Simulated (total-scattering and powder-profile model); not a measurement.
# Lines and peaks in the powder pattern of ZnCr₂Se₄

ZnCr₂Se₄ (space group Fd3̄m, No. 227); a = 10.440 Å. The scan is simulated, not measured: kinematic lines for X-rays of 0.3542 Å, an instrument's peak width, crystallites of 60 nm and a microstrain of 0.1 %, a background and counting noise; each point is the mean of six steps.

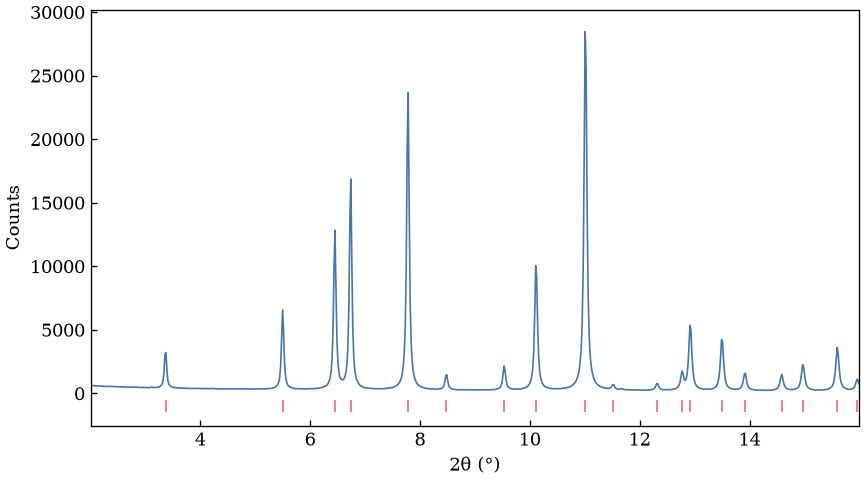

The ticks mark the lines that reach 0.4 % of the strongest; all 17 that reach 3 % of the strongest form maxima of their own. The highest peak, at 11.01°, is (440) with d = 1.845 Å.
